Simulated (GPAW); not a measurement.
**HgS (Metacinnabar): what the settings do to the optical spectrum**

Aim: to see which settings the spectrum of HgS (Metacinnabar) depends on, and what each costs.

Main program and level: GPAW 26.7.0; DFT, LDA, plane-wave PAW (GPAW data sets), scalar-relativistic, RPA, optical limit.

## Step 1: The starting structure

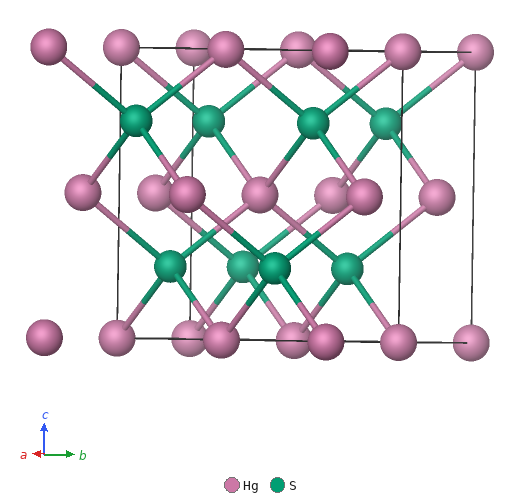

The cell as given, slightly off an axis (mercury pink, sulfur teal). 2×1×1 cells are drawn. This picture shows the conventional cell, with its axes. Bonds to atoms that aren't drawn are left out. Some periodic images of atoms are drawn too.

As a file:

```cif
data_structure
_symmetry_space_group_name_H-M 'F-43m'
_symmetry_Int_Tables_number 216
_cell_length_a 5.8517
_cell_length_b 5.8517
_cell_length_c 5.8517
_cell_angle_alpha 90.000
_cell_angle_beta 90.000
_cell_angle_gamma 90.000
_cell_volume 200.38
loop_
_atom_site_label
_atom_site_type_symbol
_atom_site_symmetry_multiplicity
_atom_site_Wyckoff_symbol
_atom_site_fract_x
_atom_site_fract_y
_atom_site_fract_z
_atom_site_occupancy
Hg1 Hg 4 a 0.00000 0.00000 0.00000 1
S1 S 4 c 0.25000 0.25000 0.25000 1
```

## Step 2: Ground state

First the ground state: is it a metal or has it a gap?

This step: DFT, LDA, plane-wave PAW (GPAW data sets), scalar-relativistic, ground state (GPAW 26.7.0).

The input, gs.py:

```python
from ase import Atoms
from ase.dft.bandgap import bandgap
from gpaw import GPAW, PW, FermiDirac

atoms = Atoms(['Hg', 'S'],
              cell=[[0.000000000000, 2.925850000000, 2.925850000000],
                    [2.925850000000, 0.000000000000, 2.925850000000],
                    [2.925850000000, 2.925850000000, 0.000000000000]],
              scaled_positions=[[0.000000000000, 0.000000000000, 0.000000000000],
                                [0.750000000000, 0.750000000000, 0.750000000000]],
              pbc=[True, True, True])
atoms.calc = GPAW(mode=PW(450), xc='LDA', kpts={'size': (7, 7, 7), 'gamma': True},
                  occupations=FermiDirac(0.05), maxiter=150, txt='gs.txt')
print('energy (eV)', atoms.get_potential_energy())
print('Fermi level (eV)', atoms.calc.get_fermi_level())
print('valence electrons', atoms.calc.get_number_of_electrons())
print('gap (eV)', bandgap(atoms.calc, output=None)[0])
print('direct gap (eV)', bandgap(atoms.calc, direct=True, output=None)[0])
atoms.calc.write('gs.gpw')
```

Started as:

```sh
> OMP_NUM_THREADS=1 python gs.py
```

Numbers of over 12 decimals in the logs are rounded to 6 here.

The program printed:

```text
__  _  _
 | _ |_)|_||  |
 |__||  | ||/\| - 26.7.0

Versions:
  Python: 3.12.14
  ASE:    3.29.0
  Numpy:  2.5.5
  Scipy:  1.18.1
  Libxc:  7.0.0

Input parameters:
  mode=PW(ecut=450.000000),
  kpts=MonkhorstPack(size=(7, 7, 7), gamma=True),
  maxiter=150,
  occupations=Occupations(name='fermi-dirac', width=0.05, fixmagmom=False),
  xc=XC(name='LDA')

Diagonalizing LCAO Hamiltonian
Converting LCAO to pw mode

[...]
| band index |      eig [eV] | occ [0-2] |
|          0 |       -58.729 |     2.000 |
|        ... |               |           |
|          5 |        -3.111 |     2.000 |
|          6 |        -3.111 |     2.000 |
[...]
|         14 |         9.976 |     0.000 |
|         15 |         9.976 |     0.000 |

No gap
No difference between direct/indirect transitions

--- standard output ---
energy (eV) -6.770208
Fermi level (eV) 4.168914
valence electrons 24.0
gap (eV) 0.0
direct gap (eV) 0.0
[key lines of the parts left out:]
Converged in 9 steps
Free energy:      -6.770586
dipole moment: (-17.343267, -17.343267, -17.343267)  # |e|*Ang
```

It took 10 s on 1 thread of Arm Neoverse V1, shared host; peak memory 0.14 GiB.

Numbers from this step:

* energy: -6.770 eV
* Fermi energy: 4.169 eV
* electrons: 24

There are states at the Fermi level within the smearing, so the occupations stay smeared and the carriers get a Drude term.

## Step 3: Bands for the response

The response needs many more empty bands than the density does.

This step: DFT, LDA, plane-wave PAW (GPAW data sets), scalar-relativistic, bands at fixed density (GPAW 26.7.0).

The input, nscf.py:

```python
from ase.dft.bandgap import bandgap
from gpaw import GPAW, FermiDirac

calc = GPAW('gs.gpw').fixed_density(kpts={'size': (16, 16, 16), 'gamma': True}, nbands=44, convergence={'bands': 38},
                                    occupations=FermiDirac(0.05), txt='nscf.txt')
print('gap (eV)', bandgap(calc, output=None)[0])
print('direct gap (eV)', bandgap(calc, direct=True, output=None)[0])
print('top band over the Fermi level (eV)', min(calc.get_eigenvalues(kpt=k)[37] for k in range(len(calc.get_ibz_k_points()))) - calc.get_fermi_level())
calc.write('full.gpw', mode='all')
```

Started as:

```sh
> OMP_NUM_THREADS=1 python nscf.py
```

The program printed:

```text
Diagonalizing LCAO Hamiltonian
Converting LCAO to pw mode
convergence criteria:
- Maximum integral of absolute [eigenst]ate change: 4e-08 eV^2 / valence electron
maximum number of iterations: 150

SCF iterations
|iter     |      energy | eigst |  dens |
|iter:   1||             | +3.42 |       |
|iter:   2||             | +2.01 |       |
|iter:   3||             | +0.98 |       |
[...]
|iter:  12||             | -6.75 |       |
|iter:  13||             | -7.39 |       |
|iter:  14||             | -7.90c|       |
SCF steps: 14
  __  _  _
 | _ |_)|_||  |
 |__||  | ||/\| - 26.7.0

Versions:
  Python: 3.12.14
  ASE:    3.29.0
  Numpy:  2.5.5
  Scipy:  1.18.1
  Libxc:  7.0.0

Input parameters:
  mode=PW(ecut=450.000000),
  convergence={'bands': 38},
  gpts=array([21, 21, 21]),
  kpts=MonkhorstPack(size=(16, 16, 16), gamma=True),
  maxiter=150,
  nbands=44,
  occupations=Occupations(name='fermi-dirac', width=0.05, fixmagmom=False),
  parallel={},
  xc=XC(name='LDA')

--- standard output ---
gap (eV) 0.0
direct gap (eV) 0.0
top band over the Fermi level (eV) 30.984676
```

The job ended after 3.3 min (1 thread; peak memory 0.31 GiB).

## Step 4: Dielectric function, RPA

Local fields let the induced charge screen the field inside the cell, which as a rule lowers ε, most along directions where the density is uneven.

This step: DFT, LDA, plane-wave PAW (GPAW data sets), scalar-relativistic, RPA, optical limit (GPAW 26.7.0).

The input, df.py:

```python
from gpaw.response.df import DielectricFunction

df = DielectricFunction('full.gpw', frequencies={'type': 'nonlinear', 'domega0': 0.03, 'omega2': 8},
                        ecut=50,
                        eta=0.2,
                        nbands=38,
                        rate=0.05,
                        txt='df.txt')
for direction in ['x']:
    df.get_dielectric_function(xc='RPA', direction=direction, filename=f'df_{direction}.csv')
```

Started as:

```sh
> OMP_NUM_THREADS=1 python df.py
```

The program printed:

```text
Using integrator: PointIntegrator
NonLinearFrequencyDescriptor(from 0.000 to 98.221 eV, 539 points)
Nonperiodic BCs:  [False False False]
Using integrator: PointIntegrator
NonLinearFrequencyDescriptor(from 0.000 to 98.221 eV, 539 points)
Nonperiodic BCs:  [False False False]
Using integrator: PointIntegrator

Calculating chi0 body with:
    Ground state adapter containing:
    Number of spins: 1
    Number of kpoints: 4096
    Number of irreducible kpoints: 145
    Number of completely occupied states: 9
    Number of partially occupied states: 13

[...]
Integral kind: spectral function wings

Calculating drude chi0 with:
    Number of frequency points:539
    Plasma frequency decay rate: 0.05 eV

    Ground state adapter containing:
    Number of spins: 1
    Number of kpoints: 4096
    Number of irreducible kpoints: 145
    Number of completely occupied states: 9
    Number of partially occupied states: 13

Symmetries of q_c:
    Direct symmetries (Uq -> q): 24
    Indirect symmetries (TUq -> q): 24
In total 48 allowed symmetries.

145 groups of equivalent kpoints. 96.4599609375% reduction.

Integral kind: intraband
Plasma frequency:
[[0.3+0.j 0. +0.j 0. -0.j]
 [0. +0.j 0.3+0.j 0. -0.j]
 [0. -0.j 0. -0.j 0.3+0.j]]
```

Wall time 32 s (1 thread); peak memory 0.32 GiB.

This step gave:

```
main peak of the optical conductivity above 1 eV, first axis : 5.556 eV
```

The Im ε, E ∥ x has structure finer than the step of the table below, so its rows give means over 1 eV, whole bins alone (the curve runs from 0.305 to 15.0 eV). Peaks (eV: height): 2.7: 6.95, 5.5: 7.05, 6.9: 5.53.

Table of Im ε, E ∥ x by photon energy; means over each step:

| photon energy (eV) | Im ε, E ∥ x |
| --- | --- |
| 1 | 4.35 |
| 2 | 5.33 |
| 3 | 6.18 |
| 4 | 4.56 |
| 5 | 5.16 |
| 6 | 5.50 |
| 7 | 5.03 |
| 8 | 4.28 |
| 9 | 2.65 |
| 10 | 2.23 |
| 11 | 1.61 |
| 12 | 1.26 |
| 13 | 1.28 |
| 14 | 0.967 |

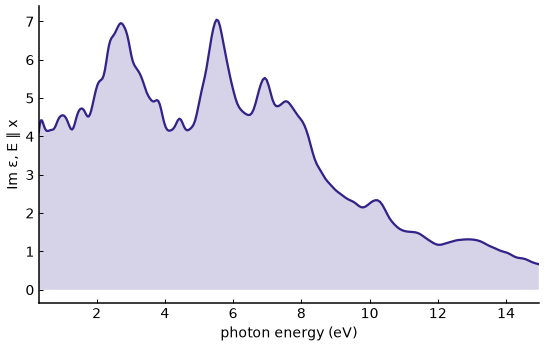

Im ε, E ∥ x, plotted against photon energy.

## Step 5: Local-field cutoff, 100 eV

The size of the dielectric matrix is changed.

Changes to df.py since step 4:

```diff
@@ -3,3 +3,3 @@
 df = DielectricFunction('full.gpw', frequencies={'type': 'nonlinear', 'domega0': 0.03, 'omega2': 8},
-                        ecut=50,
+                        ecut=100,
                         eta=0.2,
```

Started as:

```sh
> OMP_NUM_THREADS=1 python df.py
```

The program printed:

```text
Using integrator: PointIntegrator
NonLinearFrequencyDescriptor(from 0.000 to 98.221 eV, 539 points)
Nonperiodic BCs:  [False False False]
Using integrator: PointIntegrator
NonLinearFrequencyDescriptor(from 0.000 to 98.221 eV, 539 points)
Nonperiodic BCs:  [False False False]
Using integrator: PointIntegrator

Calculating chi0 body with:
    Ground state adapter containing:
    Number of spins: 1
    Number of kpoints: 4096
    Number of irreducible kpoints: 145
    Number of completely occupied states: 9
    Number of partially occupied states: 13

[...]
Integral kind: spectral function wings

Calculating drude chi0 with:
    Number of frequency points:539
    Plasma frequency decay rate: 0.05 eV

    Ground state adapter containing:
    Number of spins: 1
    Number of kpoints: 4096
    Number of irreducible kpoints: 145
    Number of completely occupied states: 9
    Number of partially occupied states: 13

Symmetries of q_c:
    Direct symmetries (Uq -> q): 24
    Indirect symmetries (TUq -> q): 24
In total 48 allowed symmetries.

145 groups of equivalent kpoints. 96.4599609375% reduction.

Integral kind: intraband
Plasma frequency:
[[0.3+0.j 0. +0.j 0. -0.j]
 [0. +0.j 0.3+0.j 0. -0.j]
 [0. -0.j 0. -0.j 0.3+0.j]]
```

Run time: 36 s. Hardware: 1 thread; peak memory 0.57 GiB.

Numbers from this step:

| Item | Value |
| --- | --- |
| main peak of the optical conductivity above 1 eV, first axis | 5.560 eV |

The Im ε has structure finer than the step of the table below, so its rows give means over 1 eV, whole bins alone (the curve runs from 0.305 to 15.0 eV). Peaks (eV: height): base run 2.7: 6.95, 5.5: 7.05, 6.9: 5.53; local-field cutoff, 100 eV 2.7: 6.86, 5.5: 7.08, 6.9: 5.55.

The runs together. Im ε against photon energy; means over each step:

| photon energy (eV) | base run | local-field cutoff, 100 eV |
| --- | --- | --- |
| 1 | 4.35 | 4.31 |
| 2 | 5.33 | 5.24 |
| 3 | 6.18 | 6.12 |
| 4 | 4.56 | 4.53 |
| 5 | 5.16 | 5.15 |
| 6 | 5.50 | 5.55 |
| 7 | 5.03 | 5.06 |
| 8 | 4.28 | 4.28 |
| 9 | 2.65 | 2.64 |
| 10 | 2.23 | 2.23 |
| 11 | 1.61 | 1.62 |
| 12 | 1.26 | 1.25 |
| 13 | 1.28 | 1.27 |
| 14 | 0.967 | 0.969 |

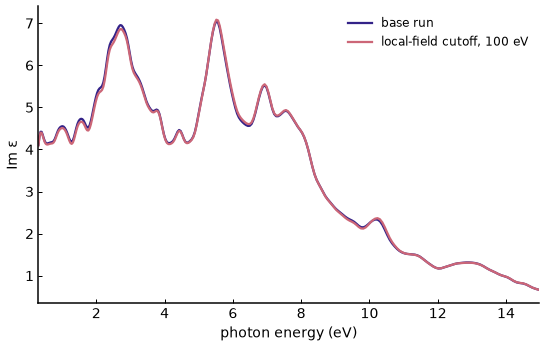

Im ε against photon energy.

The conductivity's main peak above 1 eV stays at 5.56 eV, at about the same cost with the bands' step included (this step alone took 36 s, against 32 s).

## Step 6: Fewer bands

Transitions reach only as high as the empty bands summed, and the bands left out also lower the static response.

Changes to df.py since step 5:

```diff
@@ -3,5 +3,5 @@
 df = DielectricFunction('full.gpw', frequencies={'type': 'nonlinear', 'domega0': 0.03, 'omega2': 8},
-                        ecut=100,
+                        ecut=50,
                         eta=0.2,
-                        nbands=38,
+                        nbands=20,
                         rate=0.05,
```

Started as:

```sh
> OMP_NUM_THREADS=1 python df.py
```

The program printed:

```text
Using integrator: PointIntegrator
NonLinearFrequencyDescriptor(from 0.000 to 78.754 eV, 518 points)
Nonperiodic BCs:  [False False False]
Using integrator: PointIntegrator
NonLinearFrequencyDescriptor(from 0.000 to 78.754 eV, 518 points)
Nonperiodic BCs:  [False False False]
Using integrator: PointIntegrator

Calculating chi0 body with:
    Ground state adapter containing:
    Number of spins: 1
    Number of kpoints: 4096
    Number of irreducible kpoints: 145
    Number of completely occupied states: 9
    Number of partially occupied states: 13

[...]
Integral kind: spectral function wings

Calculating drude chi0 with:
    Number of frequency points:518
    Plasma frequency decay rate: 0.05 eV

    Ground state adapter containing:
    Number of spins: 1
    Number of kpoints: 4096
    Number of irreducible kpoints: 145
    Number of completely occupied states: 9
    Number of partially occupied states: 13

Symmetries of q_c:
    Direct symmetries (Uq -> q): 24
    Indirect symmetries (TUq -> q): 24
In total 48 allowed symmetries.

145 groups of equivalent kpoints. 96.4599609375% reduction.

Integral kind: intraband
Plasma frequency:
[[0.3+0.j 0. +0.j 0. -0.j]
 [0. +0.j 0.3+0.j 0. -0.j]
 [0. -0.j 0. -0.j 0.3+0.j]]
```

Run time: 17 s. Hardware: 1 thread; peak memory 0.32 GiB.

The runs together. Table of Im ε by photon energy; read off at these points:

| photon energy (eV) | base run | fewer bands |
| --- | --- | --- |
| 0.50 | 4.18 | 4.18 |
| 1.00 | 4.55 | 4.54 |
| 1.50 | 4.69 | 4.68 |
| 2.00 | 5.27 | 5.25 |
| 2.50 | 6.65 | 6.60 |
| 2.70 | 6.95 | 6.91 |
| 3.00 | 6.19 | 6.16 |
| 3.50 | 5.09 | 5.05 |
| 4.00 | 4.31 | 4.26 |
| 4.50 | 4.38 | 4.32 |
| 5.00 | 4.87 | 4.74 |
| 5.50 | 7.02 | 6.82 |
| 6.00 | 5.23 | 5.10 |
| 6.50 | 4.57 | 4.41 |
| 6.93 | 5.53 | 5.34 |
| 7.00 | 5.43 | 5.27 |
| 7.50 | 4.90 | 4.79 |
| 8.00 | 4.43 | 4.42 |
| 8.50 | 3.20 | 3.28 |
| 9.00 | 2.60 | 2.66 |
| 9.50 | 2.31 | 2.36 |
| 10.00 | 2.25 | 2.29 |
| 10.50 | 2.00 | 2.13 |
| 11.00 | 1.54 | 1.63 |
| 11.50 | 1.44 | - |
| 12.00 | 1.18 | - |
| 12.50 | 1.28 | - |
| 13.00 | 1.31 | - |
| 13.50 | 1.15 | - |
| 14.00 | 0.974 | - |
| 14.50 | 0.815 | - |

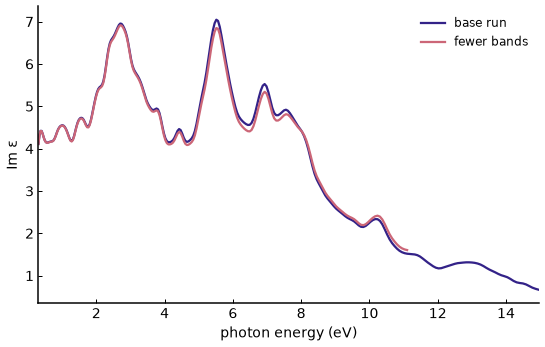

Im ε, plotted against photon energy.

The conductivity's main peak above 1 eV stays at 5.56 eV, at about the same cost with the bands' step included (this step alone took 17 s, against 32 s).

The most distinct maxima of the Im ε (base run) lie at 2.70, 5.51 and 6.93 eV, the highest at 5.51 eV.

## Step 7: Broadening, 0.02 eV

Only the lines' width or shape changes, not the transitions.

Changes to df.py since step 6:

```diff
@@ -4,4 +4,4 @@
                         ecut=50,
-                        eta=0.2,
-                        nbands=20,
+                        eta=0.02,
+                        nbands=38,
                         rate=0.05,
```

Started as:

```sh
> OMP_NUM_THREADS=1 python df.py
```

The program printed:

```text
Using integrator: PointIntegrator
NonLinearFrequencyDescriptor(from 0.000 to 98.221 eV, 539 points)
Nonperiodic BCs:  [False False False]
Using integrator: PointIntegrator
NonLinearFrequencyDescriptor(from 0.000 to 98.221 eV, 539 points)
Nonperiodic BCs:  [False False False]
Using integrator: PointIntegrator

Calculating chi0 body with:
    Ground state adapter containing:
    Number of spins: 1
    Number of kpoints: 4096
    Number of irreducible kpoints: 145
    Number of completely occupied states: 9
    Number of partially occupied states: 13

[...]
Integral kind: spectral function wings

Calculating drude chi0 with:
    Number of frequency points:539
    Plasma frequency decay rate: 0.05 eV

    Ground state adapter containing:
    Number of spins: 1
    Number of kpoints: 4096
    Number of irreducible kpoints: 145
    Number of completely occupied states: 9
    Number of partially occupied states: 13

Symmetries of q_c:
    Direct symmetries (Uq -> q): 24
    Indirect symmetries (TUq -> q): 24
In total 48 allowed symmetries.

145 groups of equivalent kpoints. 96.4599609375% reduction.

Integral kind: intraband
Plasma frequency:
[[0.3+0.j 0. +0.j 0. -0.j]
 [0. +0.j 0.3+0.j 0. -0.j]
 [0. -0.j 0. -0.j 0.3+0.j]]
```

It took 31 s on 1 thread; peak memory 0.32 GiB.

The sum runs over mesh points 0.12 Å⁻¹ apart with no interpolation, so peaks are partly noise of the mesh, and the Drude plasma energy, a sum over the Fermi surface, isn't converged.

The Im ε has structure finer than the step of the table below, so its rows give means over 1 eV, whole bins alone (the curve runs from 0.305 to 15.0 eV). Peaks (eV: height): base run 2.7: 6.95, 5.5: 7.05, 6.9: 5.53; broadening, 0.02 eV 0.3: 22.5, 0.9: 10.1, 2.1: 9.10, 2.4: 12.5, 2.7: 11.7, 2.9: 10.4, 5.5: 11.0.

The runs together. Table of Im ε by photon energy; means over each step:

| photon energy (eV) | base run | broadening, 0.02 eV |
| --- | --- | --- |
| 1 | 4.35 | 4.84 |
| 2 | 5.33 | 5.61 |
| 3 | 6.18 | 6.75 |
| 4 | 4.56 | 4.65 |
| 5 | 5.16 | 5.11 |
| 6 | 5.50 | 5.80 |
| 7 | 5.03 | 5.22 |
| 8 | 4.28 | 4.55 |
| 9 | 2.65 | 2.55 |
| 10 | 2.23 | 2.30 |
| 11 | 1.61 | 1.51 |
| 12 | 1.26 | 1.17 |
| 13 | 1.28 | 1.33 |
| 14 | 0.967 | 0.943 |

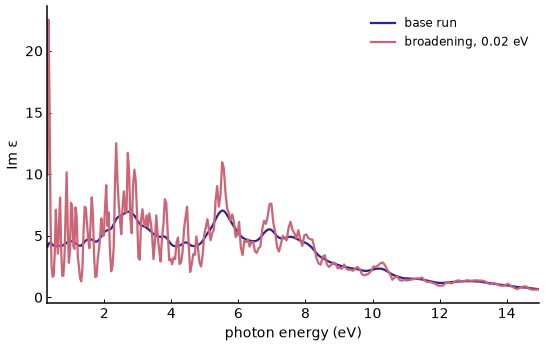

Im ε, plotted against photon energy.

## Step 8: Summary of results

```
main peak of the optical conductivity above 1 eV, first axis : 5.56 eV
```

**Reading.** The conductivity's main peak above 1 eV changes by under 1 % in “local-field cutoff, 100 eV” and “fewer bands”. The carriers' damping of 0.05 eV is typed, not computed; it shapes the response at the lowest energies. Spin-orbit coupling is left out although heavy atoms are present. The sum runs over mesh points, so small or evenly spaced maxima can still be ripples of the mesh. In this version of GPAW the matrix elements of the optical limit are incomplete, which can lower ε − 1 by up to a tenth where first-row anions or d states rule, and shift it by more in d metals. GPAW's carrier term has the form −ωp²/(ω + i·rate)², which damps like twice the rate and fails at low energy, so the curves leave the lowest energies out.

[Machine, clock and banner lines and Python warnings are left out of the logs.]

[Logs are printed without paths, hosts, clocks, repeated set-up lines and the standing remarks that a program may print on its own settings, such as how far it seeks lower states.]

[Hosts, paths, dates, database ids (printed as entryN), source tags and the programs' standing remarks are cut or masked in the printed files.]
